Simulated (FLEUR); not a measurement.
# NiI2: parallel and opposed starts, part 2 of 2

A self-consistent run ends on one state, which hangs on the start. Several orders of NiI2 are started in FLEUR and their energies compared.

FLEUR MaX-R8.1; PBE with U = 6 eV on Ni d; all-electron FLAPW, Dirac cores, scalar-relativistic bands.

So far. Step 2 (Order 1, typed as ferro +): After 32 cycles the largest moment stands at 1.57 μB.

The database entry behind the starting cell differs from later determinations by our own check (an axis about 0.9 % short against later determinations), so it need not match the best structure at ambient conditions.

**3. Run 2 (antiferro q=(0,0,1/2) +-)**

Another pattern of signs weighs the neighbour shells otherwise.

The cell is doubled to 6 atoms to hold this order. The mesh is halved along the doubled vector, so that both cells sample the same points. The k list default-1 (kpts.xml, not shown) is a Γ-centred 8×8×4 mesh.

inp.xml

```
<?xml version="1.0" encoding="UTF-8" standalone="no"?>
<fleurInput fleurInputVersion="0.39">
   <comment>
      NiI2
   </comment>
   <calculationSetup>
      <cutoffs Kmax="3.6" Gmax="10.8" GmaxXC="10.8" numbands="0"/>
      <scfLoop itmax="120" minDistance="0.0001" maxIterBroyd="15" imix="Anderson" alpha="0.05" precondParam="0.0" spinf="2.0" sdNocoIR="T"/>
      <coreElectrons ctail="T" frcor="F" kcrel="0" coretail_lmax="0"/>
      <xcFunctional name="pbe" relativisticCorrections="F"/>
      <magnetism jspins="2"/>
      <soc l_soc="F" theta="0.0" phi="0.0" spav="F"/>
      <expertModes spex="0" secvar="F"/>
      <geometryOptimization l_f="F" forcealpha="1.0" forcemix="BFGS" epsdisp="0.00001" epsforce="0.00001"/>
      <ldaU l_linMix="F" mixParam="0.05" spinf="1.0"/>
   </calculationSetup>
   <cell>
      <bzIntegration valenceElectrons="104.0" mode="hist" fermiSmearingEnergy="0.00183747">
         <kPointListSelection listName="default-1"/>
         <xi:include xmlns:xi="http://www.w3.org/2001/XInclude" href="kpts.xml"> </xi:include>
      </bzIntegration>
      <xi:include xmlns:xi="http://www.w3.org/2001/XInclude" href="sym.xml"> </xi:include>
      <bulkLattice scale="1.0">
         <bravaisMatrix>
            <row-1>    3.6774070384715998     2.1231519435001220    12.3676275768617909</row-1>
            <row-2>   -3.6774070384715998     2.1231519435001220    12.3676275768617909</row-2>
            <row-3>    0.0000000000000000    -8.4926077743784329    24.7352551537235819</row-3>
         </bravaisMatrix>
      </bulkLattice>
   </cell>
   <atomSpecies>
      <species name="Nickel (Ni2.001" element="Ni" atomicNumber="28">
         <mtSphere radius="2.56" gridPoints="847" logIncrement="0.015"/>
         <atomicCutoffs lmax="10" lnonsphr="8"/>
         <electronConfig flipSpins="F">
            <coreConfig>(1s1/2) (2s1/2) (2p1/2) (2p3/2)</coreConfig>
            <valenceConfig>(3s1/2) (3p1/2) (3p3/2) (4s1/2) (3d3/2) (3d5/2)</valenceConfig>
            <stateOccupation state="(3d3/2)" spinUp="2.0" spinDown="1.2"/>
            <stateOccupation state="(3d5/2)" spinUp="3.0" spinDown="1.8"/>
         </electronConfig>
         <energyParameters s="4" p="4" d="3" f="4"/>
         <ldaU l="2" U="6.0" J="0.0" l_amf="F"/>
         <lo type="SCLO" l="0" n="3" eDeriv="0"/>
         <lo type="SCLO" l="1" n="3" eDeriv="0"/>
      </species>
      <species name="Nickel (Ni-2.001" element="Ni" atomicNumber="28">
         <mtSphere radius="2.56" gridPoints="847" logIncrement="0.015"/>
         <atomicCutoffs lmax="10" lnonsphr="8"/>
         <electronConfig flipSpins="F">
            <coreConfig>(1s1/2) (2s1/2) (2p1/2) (2p3/2)</coreConfig>
            <valenceConfig>(3s1/2) (3p1/2) (3p3/2) (4s1/2) (3d3/2) (3d5/2)</valenceConfig>
            <stateOccupation state="(3d3/2)" spinUp="1.2" spinDown="2.0"/>
            <stateOccupation state="(3d5/2)" spinUp="1.8" spinDown="3.0"/>
         </electronConfig>
         <energyParameters s="4" p="4" d="3" f="4"/>
         <ldaU l="2" U="6.0" J="0.0" l_amf="F"/>
         <lo type="SCLO" l="0" n="3" eDeriv="0"/>
         <lo type="SCLO" l="1" n="3" eDeriv="0"/>
      </species>
      <species name="Iodine (I)" element="I" atomicNumber="53">
         <mtSphere radius="2.56" gridPoints="847" logIncrement="0.015"/>
         <atomicCutoffs lmax="10" lnonsphr="8"/>
         <electronConfig flipSpins="F">
            <coreConfig>(1s1/2) (2s1/2) (2p1/2) (2p3/2) (3s1/2) (3p1/2) (3p3/2) (4s1/2) (3d3/2) (3d5/2) (4p1/2) (4p3/2)</coreConfig>
            <valenceConfig>(5s1/2) (4d3/2) (4d5/2) (5p1/2) (5p3/2)</valenceConfig>
            <stateOccupation state="(5p1/2)" spinUp="0.833333" spinDown="0.833333"/>
            <stateOccupation state="(5p3/2)" spinUp="1.666667" spinDown="1.666667"/>
         </electronConfig>
         <energyParameters s="5" p="5" d="5" f="4"/>
         <lo type="SCLO" l="2" n="4" eDeriv="0"/>
      </species>
   </atomSpecies>
   <atomGroups>
      <atomGroup species="Nickel (Ni2.001">
         <relPos label="                   1">.0000000000 .0000000000 .0000000000</relPos>
         <force calculate="T" relaxXYZ="TTT"/>
      </atomGroup>
      <atomGroup species="Nickel (Ni-2.001">
         <relPos label="                   2">.0000000000 .0000000000 1.000/2.000</relPos>
         <force calculate="T" relaxXYZ="TTT"/>
      </atomGroup>
      <atomGroup species="Iodine (I)">
         <relPos label="                   3">1.000/4.000 1.000/4.000 1.000/8.000</relPos>
         <relPos label="                   6">-1.000/4.000 -1.000/4.000 -1.000/8.000</relPos>
         <force calculate="T" relaxXYZ="TTT"/>
      </atomGroup>
      <atomGroup species="Iodine (I)">
         <relPos label="                   4">1.000/4.000 1.000/4.000 -3.000/8.000</relPos>
         <relPos label="                   5">-1.000/4.000 -1.000/4.000 3.000/8.000</relPos>
         <force calculate="T" relaxXYZ="TTT"/>
      </atomGroup>
   </atomGroups>
   <output dos="F" band="F" slice="F">
      <bandDOS minEnergy="-.5*Htr" maxEnergy="0.5*Htr" sigma="0.015" storeEVData="T"/>
      <plotting iplot="0" polar="F">
         <plot TwoD="T" vec1="  1.0  0.0  0.0" vec2="  0.0  1.0  0.0" vec3="  0.0  0.0  1.0" zero="  0.0  0.0  0.0" file="plot"/>
      </plotting>
      <moessbauerParams electricFieldGradient="F" isomerShift="F" coreHyperfine="F" valenceHyperfine="F"/>
   </output>
</fleurInput>
```

crystal.txt

```
NiI2
&input film=F cartesian=F /
1.94600000000  1.12352362380  6.54466666670
-1.94600000000  1.12352362380  6.54466666670
0.00000000000  -4.49409449540  13.08933333340
1.8897261246
1.0 1.0 1.0

6
28 0.00000000000  0.00000000000  0.00000000000 : 2.001
28 0.00000000000  0.00000000000  0.50000000000 : -2.001
53 0.25000000000  0.25000000000  0.12500000000
53 0.25000000000  0.25000000000  0.62500000000
53 0.75000000000  0.75000000000  0.37500000000
53 0.75000000000  0.75000000000  0.87500000000

&kpt div1=8 div2=8 div3=4 gamma=T /
```

On the command line:

```bash
$ OMP_NUM_THREADS=1 inpgen -f crystal.txt > inpgen.log  # inp.xml is then edited as shown
$ OMP_NUM_THREADS=1 mpirun -n 4 fleur_MPI > fleur.log
```

Log:

```text
[banner, memory and clock lines left out]
Welcome to FLEUR        (www.flapw.de)
      MaX-Release 8.1          (www.max-centre.eu)

 ========== k-point set info ==========
 Selected k-point list: default-1
 k-point list type: mesh
 0 x 0 x 0
 Number of k points: 80

 ------------Calculation Setup---------------------------
 Number of PE/node        :            4
 Number of OMP-threads    :            1
 k-points in parallel     :            4
 pe's per k-point         :            1
 No of k-point loops      :           20
 Eigenvalue solver        :       lapack
 Number of basis functions:          997
 Approximate size of matrices (H+S) per k-point:         0.015 GB
 no density matrix found ... skipping LDA+U
 Reset of history
 Iteration:     1   Distance:      24.20982663 me/bohr^3
 Iteration:     2   Distance:      24.41191181 me/bohr^3
 Iteration:     3   Distance:      19.66130590 me/bohr^3
 Iteration:     4   Distance:      13.91733165 me/bohr^3
 Iteration:     5   Distance:      16.85429799 me/bohr^3
 Iteration:     6   Distance:      10.50818405 me/bohr^3
 Iteration:     7   Distance:      10.66077695 me/bohr^3
 Iteration:     8   Distance:       9.05682031 me/bohr^3
 Iteration:     9   Distance:       6.98758448 me/bohr^3
 Iteration:    10   Distance:       6.33811662 me/bohr^3
[... 24 iterations left out ...]
 Iteration:    35   Distance:       0.00081307 me/bohr^3
 Iteration:    36   Distance:       0.00031478 me/bohr^3
 Iteration:    37   Distance:       0.00019620 me/bohr^3
 Iteration:    38   Distance:       0.00017044 me/bohr^3
 Iteration:    39   Distance:       0.00014092 me/bohr^3
 Iteration:    40   Distance:       0.00013212 me/bohr^3
 Iteration:    41   Distance:       0.00054818 me/bohr^3
 Iteration:    42   Distance:       0.00032760 me/bohr^3
 Iteration:    43   Distance:       0.00034392 me/bohr^3
 Iteration:    44   Distance:       0.00004742 me/bohr^3

 ********************************************************************
 Run finished successfully
 Stop message:
   all done
 ********************************************************************

--- out.xml (last complete iteration) ---
<iteration numberForCurrentRun="   44" overallNumber="   44">
         [... left out ...]
         <bandgap value="1.4774082840" units="eV"/>
         <sumValenceSingleParticleEnergies value="-98.6273180422" units="Htr"/>
         <FermiEnergy value="0.1781385505" units="Htr"/>
         <valenceDensity>
            <mtCharges spin="1">
               <mtCharge atomType="1" total="9.3759969" s="1.2193360" p="3.2139890" d="4.9242264" f="0.0148866"/>
               <mtCharge atomType="2" total="7.8039686" s="1.2106018" p="3.2105566" d="3.3644979" f="0.0148883"/>
               <mtCharge atomType="3" total="7.4442098" s="0.8158859" p="1.6135984" d="5.0095484" f="0.0041386"/>
               <mtCharge atomType="4" total="7.3952856" s="0.8145282" p="1.5666237" d="5.0091236" f="0.0040115"/>
            </mtCharges>
            <mtCharges spin="2">
               <mtCharge atomType="1" total="7.8039686" s="1.2106018" p="3.2105566" d="3.3644979" f="0.0148883"/>
               <mtCharge atomType="2" total="9.3759969" s="1.2193360" p="3.2139890" d="4.9242264" f="0.0148866"/>
               <mtCharge atomType="3" total="7.3952856" s="0.8145282" p="1.5666237" d="5.0091236" f="0.0040115"/>
               <mtCharge atomType="4" total="7.4442098" s="0.8158859" p="1.6135984" d="5.0095484" f="0.0041386"/>
            </mtCharges>
            <spinDependentCharge spin="1" total="52.0000000" interstitial="5.1410436" mtSpheres="46.8589564"/>
            <spinDependentCharge spin="2" total="52.0000000" interstitial="5.1410436" mtSpheres="46.8589564"/>
            <totalCharge value="104.0000000000"/>
         </valenceDensity>
         [... left out ...]
         <magneticMomentsInMTSpheres units="muBohr">
            <globalMagMoment atomType="1" vec="0.00000   0.00000   1.57203"/>
            <localMagMoment atomType="1" vec="0.00000   0.00000   1.57203"/>
            <globalMagMoment atomType="2" vec="0.00000   0.00000  -1.57203"/>
            <localMagMoment atomType="2" vec="0.00000   0.00000  -1.57203"/>
            <globalMagMoment atomType="3" vec="0.00000   0.00000   0.04892"/>
            <localMagMoment atomType="3" vec="0.00000   0.00000   0.04892"/>
            <globalMagMoment atomType="4" vec="0.00000   0.00000  -0.04892"/>
            <localMagMoment atomType="4" vec="0.00000   0.00000  -0.04892"/>
         </magneticMomentsInMTSpheres>
         [... left out ...]
         <totalEnergy value="   -31517.8105922461" units="Htr">
            <sumOfEigenvalues value="   -19095.7883415010">
               <coreElectrons value="-18997.1610234588"/>
               <valenceElectrons value="-98.6273180422"/>
            </sumOfEigenvalues>
            <densityCoulombPotentialIntegral value="-51254.0236599339"/>
            <densityEffectivePotentialIntegral value="-52367.9903318191"/>
            <chargeDenXCDenIntegral value="-853.9478813784"/>
            <FockExchangeEnergyValence value="0.0000000000"/>
            <FockExchangeEnergyCore value="0.0000000000"/>
         [... left out ...]
            <dftUCorrection value="-1.7129141963"/>
            <tkbTimesEntropy value="0.0000000000"/>
            <freeEnergy value="-31517.8105922461"/>
            <extrapolationTo0K value="-31517.8105922461"/>
         </totalEnergy>
         [... left out ...]
         <ldaUDensityMatrixConvergence>
            <distance spin="1" distance="0.000010"/>
            <distance spin="2" distance="0.000010"/>
         </ldaUDensityMatrixConvergence>
         <densityConvergence units="me/bohr^3">
            <chargeDensity spin="1" distance="0.0000328573"/>
            <chargeDensity spin="2" distance="0.0000328560"/>
            <overallChargeDensity distance="0.0000474237"/>
            <spinDensity distance="0.0000454887"/>
         </densityConvergence>
      </iteration>
```

Wall time 13 min (4 MPI ranks of Intel Xeon 6975P-C (Granite Rapids), shared host); peak memory 0.84 GiB; 51 min of CPU time.

Spin moment in the muffin-tin sphere by atom:

```
atom  spin moment in the muffin-tin sphere (μB)
 Ni1                                       1.57
 Ni2                                      -1.57
  I3                                       0.05
  I4                                      -0.05
  I5                                      -0.05
  I6                                       0.05
```

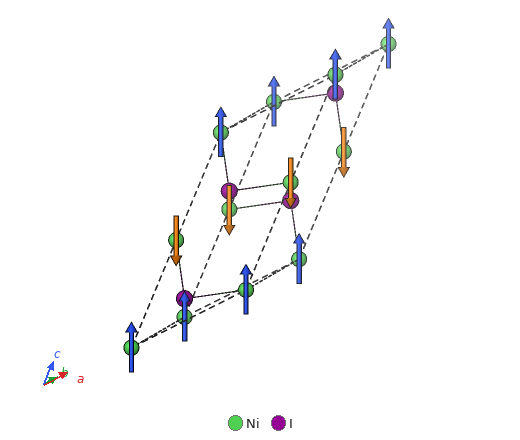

Spin moment in the muffin-tin sphere as arrows, the longest 1.57 μB. Up and down stand for the sign. Arrows give size and sign along the axis of quantisation, drawn up and down the page. The two directions have two colours. Bonds to atoms that aren't drawn are left out. Some periodic images of atoms are drawn too.

Read from the output:

- free energy: -857643.3177 eV
- program's band gap on this mesh (in a metal only a level spacing): 1.477 eV
- magnetization: 0 μB
- final state: antiferromagnetic

It lies 0.771 meV a seeded atom over the first start, and its largest moment is 1.57 μB against 1.57 μB.

**4. Order 3, typed as no spin polarisation**

A spinless run shows what the cell costs with no moments; under a U that can hold a penalty on part-filled orbitals beside the lost exchange.

The k list default-1 (kpts.xml, not shown) is a Γ-centred 8×8×8 mesh.

inp.xml

```
<?xml version="1.0" encoding="UTF-8" standalone="no"?>
<fleurInput fleurInputVersion="0.39">
   <comment>
      NiI2
   </comment>
   <calculationSetup>
      <cutoffs Kmax="3.6" Gmax="10.8" GmaxXC="10.8" numbands="0"/>
      <scfLoop itmax="120" minDistance="0.0001" maxIterBroyd="15" imix="Anderson" alpha="0.05" precondParam="0.0" spinf="2.0" sdNocoIR="T"/>
      <coreElectrons ctail="T" frcor="F" kcrel="0" coretail_lmax="0"/>
      <xcFunctional name="pbe" relativisticCorrections="F"/>
      <magnetism jspins="1"/>
      <soc l_soc="F" theta="0.0" phi="0.0" spav="F"/>
      <expertModes spex="0" secvar="F"/>
      <geometryOptimization l_f="F" forcealpha="1.0" forcemix="BFGS" epsdisp="0.00001" epsforce="0.00001"/>
      <ldaU l_linMix="F" mixParam="0.05" spinf="1.0"/>
   </calculationSetup>
   <cell>
      <bzIntegration valenceElectrons="52.0" mode="hist" fermiSmearingEnergy="0.00183747">
         <kPointListSelection listName="default-1"/>
         <xi:include xmlns:xi="http://www.w3.org/2001/XInclude" href="kpts.xml"> </xi:include>
      </bzIntegration>
      <xi:include xmlns:xi="http://www.w3.org/2001/XInclude" href="sym.xml"> </xi:include>
      <bulkLattice scale="1.0">
         <bravaisMatrix>
            <row-1>    3.6774070384527024     2.1231519435190194    12.3676275768617909</row-1>
            <row-2>   -3.6774070384527024     2.1231519435190194    12.3676275768617909</row-2>
            <row-3>    0.0000000000000000    -4.2463038871892165    12.3676275768428940</row-3>
         </bravaisMatrix>
      </bulkLattice>
   </cell>
   <atomSpecies>
      <species name="Nickel (Ni)" element="Ni" atomicNumber="28">
         <mtSphere radius="2.56" gridPoints="847" logIncrement="0.015"/>
         <atomicCutoffs lmax="10" lnonsphr="8"/>
         <electronConfig flipSpins="F">
            <coreConfig>(1s1/2) (2s1/2) (2p1/2) (2p3/2)</coreConfig>
            <valenceConfig>(3s1/2) (3p1/2) (3p3/2) (4s1/2) (3d3/2) (3d5/2)</valenceConfig>
            <stateOccupation state="(3d3/2)" spinUp="1.600000" spinDown="1.600000"/>
            <stateOccupation state="(3d5/2)" spinUp="2.400000" spinDown="2.400000"/>
         </electronConfig>
         <energyParameters s="4" p="4" d="3" f="4"/>
         <ldaU l="2" U="6.0" J="0.0" l_amf="F"/>
         <lo type="SCLO" l="0" n="3" eDeriv="0"/>
         <lo type="SCLO" l="1" n="3" eDeriv="0"/>
      </species>
      <species name="Iodine (I)" element="I" atomicNumber="53">
         <mtSphere radius="2.56" gridPoints="847" logIncrement="0.015"/>
         <atomicCutoffs lmax="10" lnonsphr="8"/>
         <electronConfig flipSpins="F">
            <coreConfig>(1s1/2) (2s1/2) (2p1/2) (2p3/2) (3s1/2) (3p1/2) (3p3/2) (4s1/2) (3d3/2) (3d5/2) (4p1/2) (4p3/2)</coreConfig>
            <valenceConfig>(5s1/2) (4d3/2) (4d5/2) (5p1/2) (5p3/2)</valenceConfig>
            <stateOccupation state="(5p1/2)" spinUp="0.833333" spinDown="0.833333"/>
            <stateOccupation state="(5p3/2)" spinUp="1.666667" spinDown="1.666667"/>
         </electronConfig>
         <energyParameters s="5" p="5" d="5" f="4"/>
         <lo type="SCLO" l="2" n="4" eDeriv="0"/>
      </species>
   </atomSpecies>
   <atomGroups>
      <atomGroup species="Nickel (Ni)">
         <relPos label="                   1">.0000000000 .0000000000 .0000000000</relPos>
         <force calculate="T" relaxXYZ="TTT"/>
      </atomGroup>
      <atomGroup species="Iodine (I)">
         <relPos label="                   2">1.000/4.000 1.000/4.000 1.000/4.000</relPos>
         <relPos label="                   3">-1.000/4.000 -1.000/4.000 -1.000/4.000</relPos>
         <force calculate="T" relaxXYZ="TTT"/>
      </atomGroup>
   </atomGroups>
   <output dos="F" band="F" slice="F">
      <bandDOS minEnergy="-.5*Htr" maxEnergy="0.5*Htr" sigma="0.015" storeEVData="T"/>
      <plotting iplot="0" polar="F">
         <plot TwoD="T" vec1="  1.0  0.0  0.0" vec2="  0.0  1.0  0.0" vec3="  0.0  0.0  1.0" zero="  0.0  0.0  0.0" file="plot"/>
      </plotting>
      <moessbauerParams electricFieldGradient="F" isomerShift="F" coreHyperfine="F" valenceHyperfine="F"/>
   </output>
</fleurInput>
```

crystal.txt

```
NiI2
&input film=F cartesian=F /
1.94599999999  1.12352362381  6.54466666670
-1.94599999999  1.12352362381  6.54466666670
0.00000000000  -2.24704724770  6.54466666669
1.8897261246
1.0 1.0 1.0

3
28 0.00000000000  0.00000000000  0.00000000000
53 0.25000000000  0.25000000000  0.25000000000
53 0.75000000000  0.75000000000  0.75000000000

&kpt div1=8 div2=8 div3=8 gamma=T /
```

Log:

```text
[banner, memory and clock lines left out]
Welcome to FLEUR        (www.flapw.de)
      MaX-Release 8.1          (www.max-centre.eu)

 ========== k-point set info ==========
 Selected k-point list: default-1
 k-point list type: mesh
 0 x 0 x 0
 Number of k points: 68

 [... set-up left out ...]
 no density matrix found ... skipping LDA+U
 Reset of history
 Iteration:     1   Distance:      22.86740035 me/bohr^3
 Iteration:     2   Distance:      21.36530758 me/bohr^3
 Iteration:     3   Distance:      14.60254509 me/bohr^3
 Iteration:     4   Distance:       8.17283679 me/bohr^3
[...]
<sumOfEigenvalues value="    -9547.1782365253">
               <coreElectrons value="-9499.0589241411"/>
               <valenceElectrons value="-48.1193123841"/>
            </sumOfEigenvalues>
         [... left out ...]
            <freeEnergy value="-15758.8458508071"/>
            <extrapolationTo0K value="-15758.8450316942"/>
         </totalEnergy>
         [... left out ...]
         <ldaUDensityMatrixConvergence>
            <distance spin="1" distance="0.000002"/>
         </ldaUDensityMatrixConvergence>
         <densityConvergence units="me/bohr^3">
            <chargeDensity spin="1" distance="0.0000648942"/>
         </densityConvergence>
      </iteration>
```

Elapsed: 44 s, on 4 MPI ranks; peak memory 0.3 GiB.

Read from the output:

| Item | Value |
| --- | --- |
| free energy | -428820.0412 eV |
| program's band gap on this mesh (in a metal only a level spacing) | 0.003649 eV |
| final state | non-magnetic (no spin polarisation) |

It lies 1618 meV a seeded atom over the first start.

**5. The states side by side**

Free energies are divided by the number of seeded atoms, so that cells of unlike size compare. Wavevectors q in the names are fractions of the primitive cell's reciprocal vectors.

Orders:

| start | final state | typed order kept | energy over the lowest (meV a seeded atom) | largest sphere moment (μB) | net moment (μB a primitive cell) | mesh matched | CPU time (s) |
| --- | --- | --- | --- | --- | --- | --- | --- |
| ferro + | ferromagnetic | yes | 0 | 1.573 | 2 | yes | 382.9 |
| antiferro q=(0,0,1/2) +- | antiferromagnetic | yes | 0.7714 | 1.572 | 0 | yes | 3080 |
| no spin polarisation | non-magnetic | - | 1618 | 0 | 0 | yes | 173.1 |

**6. Results**

```
lowest state found                                                       : ferromagnetic (typed ferro +)
largest site spin moment                                                 : 1.57 μB
next finished state                                                      : antiferromagnetic, 0.771 meV a seeded atom higher
spinless run over the lowest (under a U no clean measure of the moments) : 1618 meV a seeded atom
```

In words: The lowest state found is ferromagnetic, reached from the start ferro +, with moments up to 1.57 μB. The two lowest states lie so close that the mesh, the functional or spin–orbit coupling could swap them. Under a U a spinless run can be left with part-filled orbitals, which the U penalises, or fall into a low-spin state, so its energy is no clean measure of what the moments gain. This is the lowest of 3 finished starts, no proof of the ground state.

[Logs and program files are shortened in this print: banners, set-up blocks, solver, clock and traceback lines can be left out without a mark of their own.]

[Logs are printed without paths, hosts, clocks, repeated set-up lines and the standing remarks that a program may print on its own settings, such as how far it seeks lower states.]

[Hosts, paths, dates, database ids (printed as entryN), source tags and the programs' standing remarks are cut or masked in the printed files.]

[Where a cell is said to come from a database of computed structures, the database is the Materials Project.]
